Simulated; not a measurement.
# The substitutional impurity S_Si in Si (Fd-3m) at charge +1, part 2 of 2

Aim: the structure, spin and electronic states of S_Si in Si (Fd-3m) with charge +1. The model is a cell of 432 host atoms with 1 Si taken out and 1 S put in.

Plane-wave PAW DFT, PBEsol; relaxation and single points of a defect supercell at fixed charge in a uniform background.

So far. Step 3 (Single point): The largest moments in the atoms' spheres: S175 0.04, Si188 0.04, Si248 0.04, Si178 0.04, Si176 0.04, Si198 0.00 μB.

### 4. Single point on the relaxed structure

Level of this step: plane-wave PAW DFT, PBEsol; single point of a supercell at fixed charge in a uniform background; PAW set soft_1.

The energy is taken again at one point at (¼, ¼, ¼), on the same structure. This run also reports how far each state near the gap is spread, and the spin density at the nuclei.

The sampling is now one point at (¼, ¼, ¼).

qp1_M1.quarter/input.yaml

```yaml
crystal:
  checkpoint: "../qp1_M1.relax.run"
  host: checkpoint
total_charge: 1
basis:
  ecutwfc: 420
  xc_grid: 2
hamiltonian:
  xc: pbesol
  pseudopotentials: { kind: paw, paw: { folder: soft_1 }, xc_functional: pbe }
kpoints:
  mp_grid: { grid: [1, 1, 1], shift: [0.25, 0.25, 0.25] }
magnetization:
  spin_polarized: true
  initial_magnetization: 1
  spin_locking: { lock_magnetization: hard }
scf:
  occupations: { method: fixed }
  max_iter: 60
output:
  forces: true
  charged_corrections:
    epsilon: 13.28
    static_epsilon: 13.28
    defect_position: [0.458333, 0.458333, 0.625]
  eigenvalues: true
  eigenstates: { localisation: true }
  efg: {}
checkpoint:
  read: "../qp1_M1.relax.run"
  write: "../qp1_M1.quarter.run"
  compress: false
  write_wavefunctions: false
  write_every: 100000
```

The run is started by

```bash
$ dft run input.yaml --threads 32 --pin off --max-ram 84787MiB --backend cuda --events-out ev --progress --plain --runs-dir out --max-vram 78GiB
```

Numbers of over 12 decimals in the logs are rounded to 6 here.

The log of the run:

```text
[...]
GPU FFT provider: cuFFT
GPU libraries: cuBLAS 13.8.1, cuFFT 12.4.0, cuSOLVER 12.3.2
[...]
Crystal: 432 atoms, lattice volume = 8662.177 Å³
Basis set: ecut = 420 eV, 169407 PW (Γ), exchange–correlation on 320×320×320 points (8 copies of the dense FFT grid, shifted against one another)
Bands: 1297, of which v1, the nominal top of the filled ones, is band 865 counted from 1 (864 counted from 0)
Symmetry: 1 space group operations
[...]
k-points: 1
[...]
GPU buffer pool allocated for 4096000 grid points (all kernels)
[...]
GPU projectors: on the FFT box's points about the atoms, with room for 4022424 of them (8 bands a pass); [...]
[...]
SCF iter   7: F=-268751.781505 eV  HF=-268751.781505 eV  |Δ(HF+E_count)|=   1.19e-8  Δρ=1.74e-7 (↑1.74e-7 ↓1.74e-7)  dr2=5.00e-8  dr2_m=5.03e-11  M=1.000 μB ∫|m|=1.137 μB  Hψ=24119
[...]
Per-site moments (μB) at R_I (Å): [(9.452657273078552e-5, 0.970203), (2.2621092272724484e-5, 0.970230), (0.000117233, 0.970273), [... 6 left out ...]
Free energy (F): -268751.781505 eV
[...]
Internal energy: -268751.781505 eV  (E = F + TS)
E sigma→0 (E₀):  -268751.781505 eV
Fermi energy:    6.385768 (↑ 6.385768, ↓ 6.119249) eV
[...]
--- Forces (eV/Å), atoms counted from 1 ---
  atom   1  Si     0.00031680     0.01227877     0.00906957
  atom   2  Si    -0.00035611    -0.00856783    -0.00137905
  [... 4 atoms left out ...]
  [... 426 more lines of this table ...]
  max |Σ_I F_I| component: 7.06e-6 eV/Å
--- PAW observables at the nuclei: V_zz in 10²¹ V/m², potentials from the cell's mean, atoms counted from 1 ---
  [...]
--- Charged-cell corrections in eV (Makov–Payne, q = +1.000 e, ε = 13.280) ---
[...]
E_corr1          = +0.076247  (monopole, q²α_M/2εL)
[...]
--- Band table (eV) ---
[...]
[key lines of the parts left out:]
SCF converged after 7 iterations
Magnetization: 1.0000 μB (865.0000 up, 864.0000 down)
```

Run time: 54 s. Hardware: 1 × NVIDIA GB200 with 32 threads of Arm Neoverse V2, shared host; peak memory 11 GiB.

The column dr2 measures how far the density is from self-consistency, as an energy; F and HF (Harris–Foulkes) agree once it is small.

Under PBEsol at one point at (¼, ¼, ¼) the largest force component on this structure is 0.04 eV/Å.

From eigenstates.tsv, first k-point; energies on the run's zero. The participation number counts the atoms that a state is spread over, of 432; bands count from 0.

| spin | band | energy (eV) | occupation | participation | largest share on | share |
| --- | --- | --- | --- | --- | --- | --- |
| down | 858 | 5.806 | 1.00 | 368.7 | Si109 | 0.00 |
| down | 859 | 5.869 | 1.00 | 397.5 | Si398 | 0.00 |
| down | 860 | 5.870 | 1.00 | 397.0 | Si278 | 0.00 |
| down | 861 | 5.902 | 1.00 | 395.7 | Si421 | 0.00 |
| down | 862 | 6.119 | 1.00 | 416.9 | Si421 | 0.00 |
| down | 863 | 6.119 | 1.00 | 416.7 | Si421 | 0.00 |
| down | 864 | 6.483 | 0.00 | 36.5 | Si188 | 0.07 |
| down | 865 | 6.747 | 0.00 | 381.5 | S175 | 0.01 |
| down | 866 | 6.748 | 0.00 | 382.1 | S175 | 0.01 |
| down | 867 | 6.765 | 0.00 | 335.4 | Si176 | 0.02 |
| down | 868 | 6.801 | 0.00 | 398.4 | Si178 | 0.01 |
| up | 859 | 5.869 | 1.00 | 396.1 | Si398 | 0.00 |
| up | 860 | 5.869 | 1.00 | 395.6 | Si278 | 0.00 |
| up | 861 | 5.901 | 1.00 | 394.3 | Si421 | 0.00 |
| up | 862 | 6.118 | 1.00 | 416.2 | Si421 | 0.00 |
| up | 863 | 6.118 | 1.00 | 416.1 | Si421 | 0.00 |
| up | 864 | 6.386 | 1.00 | 31.4 | Si188 | 0.08 |
| up | 865 | 6.740 | 0.00 | 346.3 | S175 | 0.01 |
| up | 866 | 6.740 | 0.00 | 347.4 | S175 | 0.01 |
| up | 867 | 6.755 | 0.00 | 300.7 | Si176 | 0.02 |
| up | 868 | 6.794 | 0.00 | 386.3 | Si178 | 0.01 |
| up | 869 | 6.794 | 0.00 | 386.4 | Si188 | 0.01 |

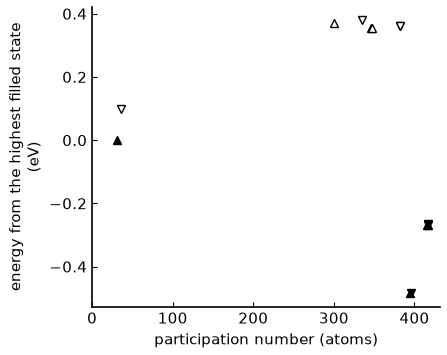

States next to the filling edge at the first k-point: energy against spread. Filled marks are occupied, open marks empty; triangles up and down are the spins.

Under PBEsol at one point at (¼, ¼, ¼), the highest filled state is spin up, spread over 31 of 432 atoms, and the lowest empty one, 0.10 eV above it, is spin down, spread over 36 of 432 atoms.

The largest moments in the atoms' spheres: Si188 0.04, Si248 0.04, Si178 0.04, S175 0.04, Si176 0.03, Si198 0.00 μB.

Contact couplings A = (2/3) μ0 ge μB gN μN ρs / (2S h), for each element's most abundant magnetic isotope:

| atom | isotope | distance from the centre (Å) | contact spin density (e/Å³) | A (MHz) |
| --- | --- | --- | --- | --- |
| S175 | 33S | 0.00 | 5.45 | 277.3 |
| Si188 | 29Si | 2.44 | 0.198 | -26.1 |
| Si248 | 29Si | 2.44 | 0.195 | -25.7 |
| Si178 | 29Si | 2.44 | 0.194 | -25.6 |
| Si55 | 29Si | 7.68 | 0.115 | -15.1 |
| Si195 | 29Si | 7.68 | 0.114 | -15.1 |
| Si295 | 29Si | 7.68 | 0.114 | -15.1 |
| Si35 | 29Si | 7.68 | 0.114 | -15.0 |
| Si155 | 29Si | 7.68 | 0.114 | -15.0 |
| Si315 | 29Si | 7.68 | 0.114 | -15.0 |

From the caveats of place-levels on the PBEsol run of this state at one point at (¼, ¼, ¼), each cut to its opening words:

- charge +1 (1 μB): how wide its charge is, is not read beside other atoms or cores, and a band state would take no correction

### 5. Summary of results

```
charge                                                                 : +1
total moment                                                           : 1.00 μB, locked in the input
energy gained in the first finished relaxation of this state as set up : 4.78 eV, from the randomly displaced start
largest displacement from the ideal sites                              : 0.09 Å
neighbours of S175                                                     : Si 2.44, Si 2.44, Si 2.44, Si 2.44, Si 3.84, Si 3.84, Si 3.84, Si 3.84, Si 3.84, Si 3.85, Si 3.85, Si 3.85, Si 3.85, Si 3.85 Å
correction by place-levels, image charge and alignment (PBEsol)        : 0.08 eV
move of S175 off its site                                              : 0.00 Å
largest moment in an atom's sphere                                     : 0.04 μB on S175, 0.0 Å from the centre; 4 others come within a tenth of that
highest filled state at the first k-point                              : spin up, spread over 31 of 432 atoms
lowest empty state at the first k-point                                : 0.10 eV above it, spin down, spread over 36 of 432 atoms
largest moment in an atom's sphere                                     : 0.04 μB on Si188, 2.4 Å from the centre; 3 others come within a tenth of that
largest contact hyperfine coupling                                     : 277 MHz (33S, S175)
```

**Reading.** At charge +1 the cell relaxes by 4.78 eV from its start (a figure that depends in part on that start) in its first finished relaxation; after the last one (PBEsol) atoms stand up to 0.09 Å from the ideal sites; at the first k-point the highest filled state is spread over 31 of 432 atoms and the lowest empty one lies 0.10 eV above it. place-levels (PBEsol) holds charge +1 at 1 μB, and puts (+2/+1) at 0.00 eV (with band filling) above the valence top, with a gap of 0.46 eV. The energy fell by 4.775 eV from the randomly displaced start; against the sites as typed, Si248 ends farthest off, by 0.09 Å. Limits: one k-point off the zone centre stands for the whole zone; PBEsol makes the gap too small and tends to spread out bound carriers.

[Logs are printed without paths, hosts, clocks, repeated set-up lines and the standing remarks that a program may print on its own settings, such as how far it seeks lower states.]

[Hosts, paths, dates, database ids (printed as entryN), source tags and the programs' standing remarks are cut or masked in the printed files.]

[A defect's name tells the site on which it was built; relaxed atoms can leave that site.]

[For some hosts the program warned that the k-mesh of the response run may be too coarse for force constants and the static dielectric constant; such warnings are not shown here.]
